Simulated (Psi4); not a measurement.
**wB97M-V/cc-pVDZ run of C4H4 (1-buten-3-yne)**

Aim: the vertical ionisation energy of C4H4 (1-buten-3-yne) at wB97M-V/cc-pVDZ, from 2 runs. 

Program for the calculation: Psi4 1.11.

1 further run of the same task is left out (set aside as unsound or not needed).

**Experimental background.**

NIST CCCBDB quotes, for the gas: dipole moment 0.22 D.

The results are compared with them further down.

**1. The structure to begin with**

C4H4: 8 atoms, total charge 0, spin state singlet. SMILES: `C#CC=C`. The coordinates come from a PBE0-D4/def2-TZVP relaxation.

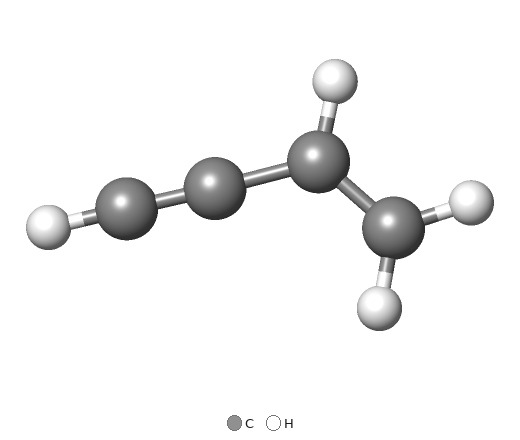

Viewed from a chosen angle; carbon grey, hydrogen white.

**2. A single-point energy at wB97M-V/cc-pVDZ**

Contents of input.in:

```
memory 2200 mb

molecule mol {
  0 1
  C     -1.091410     1.580200    -0.894340
  C     -0.344360     0.836000    -0.315100
  C      0.557310    -0.009980     0.378930
  C      0.447630    -1.336260     0.433930
  H     -1.757270     2.231190    -1.409380
  H      1.379720     0.485740     0.888310
  H      1.169620    -1.929270     0.981270
  H     -0.361240    -1.857610    -0.063610
  symmetry c1
  no_reorient
  no_com
}

set {
  basis cc-pVDZ
  reference rks
  puream true
  e_convergence 1e-09
  d_convergence 1e-08
  scf_type pk
  dft_radial_points 99
  dft_spherical_points 590
}

energy_value, wavefunction = energy("wb97m-v", return_wfn=True)
```

The run is started by

```bash
$ psi4 -i input.in -o input.out -n 1
```

input.out:

```text
[...]
  Running in c1 symmetry.
[...]
  Nuclear repulsion =   90.450175795155275
[...]
  Multiplicity = 1
[...]
  Nalpha       = 14
  Nbeta        = 14
[...]
    Number of basis functions: 76
[...]
   @RKS iter   1:  -154.55147747787964   -8.15501e-01   5.63658e-03 DIIS/ADIIS
[...]
   @RKS iter  12:  -154.66548297317578   -1.46940e-11   5.63604e-09 DIIS
[...]
    Orbital Energies [Eh]
    ---------------------
    Doubly Occupied:
       1A    -10.385984     2A    -10.370451     3A    -10.363214
       4A    -10.356789     5A     -0.932433     6A     -0.855481
       7A     -0.733717     8A     -0.636024     9A     -0.598026
      10A     -0.552165    11A     -0.479823    12A     -0.443744
      13A     -0.374430    14A     -0.336820
[...]
  @RKS Final Energy:  -154.66548297317578
   => Energetics <=
    Nuclear Repulsion Energy =             90.4501757951552747
    One-Electron Energy =                -385.3439661367820008
    Two-Electron Energy =                 156.2466343498836068
    DFT Exchange-Correlation Energy =     -16.1302167470691948
    Empirical Dispersion Energy =           0.0000000000000000
    VV10 Nonlocal Energy =                  0.1118897656365631
    Total Energy =                       -154.6654829731757843
[...]
 Multipole Moments:
 ------------------------------------------------------------------------------------
     Multipole            Electronic (a.u.)      Nuclear  (a.u.)        Total (a.u.)
 ------------------------------------------------------------------------------------
 L = 1.  Multiply by 2.5417464519 to convert [e a0] to [Debye]
 Dipole X            :          4.1439595           -4.0707535            0.0732060
 Dipole Y            :        -10.2281770           10.1096757           -0.1185012
 Dipole Z            :          3.8083464           -3.7471190            0.0612273
 Magnitude           :                                                    0.1521527
[...]
```

Wall time 6.8 min (1 thread of Intel Xeon at 2.50GHz (Skylake/Cascade Lake), shared host); peak memory 1.4 GiB.

**3. The doublet cation**

Contents of c4h4.inp:

```
memory 2.2 GB

molecule geom {
  1 2
  C     -2.06246599     2.98614522    -1.69005766
  C     -0.65074609     1.57981104    -0.59545270
  C      1.05316327    -0.01885947     0.71607392
  C      0.84589811    -2.52516543     0.82000886
  H     -3.32075903     4.21633803    -2.66334221
  H      2.60729293     0.91791557     1.67866261
  H      2.21026147    -3.64579192     1.85433155
  H     -0.68264467    -3.51037415    -0.12020548
  units au
  symmetry c1
  no_reorient
  no_com
}

set {
  basis                cc-pVDZ
  reference            uks
  puream               true
  e_convergence        1e-09
  d_convergence        1e-08
  scf_type             pk
  dft_radial_points    99
  dft_spherical_points 590
  maxiter              100
}

e, wfn = energy('wb97m-v', return_wfn=True)
```

The run is started by

```bash
$ psi4 -n 1 c4h4.inp c4h4.out
```

c4h4.out:

```text
[...]
  Running in c1 symmetry.
[...]
  Nuclear repulsion =   90.450175838232852
[...]
  Multiplicity = 2
[...]
  Nalpha       = 14
  Nbeta        = 13
[...]
    Number of basis functions: 76
[...]
   @UKS iter   1:  -154.28391869497671   -5.47942e-01   3.11230e-03 DIIS/ADIIS
[...]
   @UKS iter  17:  -154.32229575811209   -2.50111e-12   4.78241e-09 DIIS
[...]
   @S^2 Observed:                7.779933457E-01
[...]
    Orbital Energies [Eh]
    ---------------------
    Alpha Occupied:
       1A    -10.650630     2A    -10.648931     3A    -10.648209
       4A    -10.636924     5A     -1.202036     6A     -1.137960
       7A     -0.989312     8A     -0.886405     9A     -0.852282
      10A     -0.809104    11A     -0.723114    12A     -0.713502
      13A     -0.639671    14A     -0.616789
    Alpha Virtual:
      15A     -0.206799    16A     -0.114137    17A     -0.039694
      18A     -0.027162    19A     -0.022007    20A     -0.015409
      21A      0.025347    22A      0.126922    23A      0.159002
      24A      0.205237    25A      0.243735    26A      0.306874
[...]
  @UKS Final Energy:  -154.32229575811209
   => Energetics <=
    Nuclear Repulsion Energy =             90.4501758382328518
    One-Electron Energy =                -378.0277539858037699
    Two-Electron Energy =                 149.1270715762038321
    DFT Exchange-Correlation Energy =     -15.9810670193503217
    Empirical Dispersion Energy =           0.0000000000000000
    VV10 Nonlocal Energy =                  0.1092778326053215
    Total Energy =                       -154.3222957581120909
[...]
 Multipole Moments:
 ------------------------------------------------------------------------------------
     Multipole            Electronic (a.u.)      Nuclear  (a.u.)        Total (a.u.)
 ------------------------------------------------------------------------------------
 L = 1.  Multiply by 2.5417464519 to convert [e a0] to [Debye]
 Dipole X            :          3.8373872           -4.0707535           -0.2333663
 Dipole Y            :         -9.8860947           10.1096757            0.2235810
 Dipole Z            :          3.5670431           -3.7471190           -0.1800759
 Magnitude           :                                                    0.3699671
[...]
```

Wall time 8.7 min (1 thread of Intel Xeon at 2.50GHz (Skylake/Cascade Lake), shared host); peak memory 1.4 GiB.

**4. Outcome**

At wB97M-V/cc-pVDZ:

| quantity | value |
| --- | --- |
| singlet C4H4: total energy | -154.66548 Eh |
| singlet C4H4: dipole moment | 0.39 D |
| singlet C4H4: HOMO energy | -9.17 eV |
| singlet C4H4: LUMO energy | 1.45 eV |
| singlet C4H4: HOMO–LUMO gap | 10.62 eV |
| doublet cation: total energy | -154.32230 Eh |
| doublet cation: HOMO energy (highest over α and β) | -16.78 eV |
| doublet cation: LUMO energy (lowest over α and β) | -9.49 eV |
| doublet cation: ⟨S²⟩ | 0.778 |
| vertical ionisation energy (to the doublet cation) | 9.339 eV |

**Reading.** Removing an electron at fixed nuclei costs 9.34 eV (901 kJ/mol). −ε(HOMO) before ionisation, 9.17 eV, is 0.17 eV below this ionisation energy. At wB97M-V/cc-pVDZ: Experiment gives 0.22 D for the dipole moment (NIST CCCBDB), so the computed value is 0.17 D (76 %) too high.
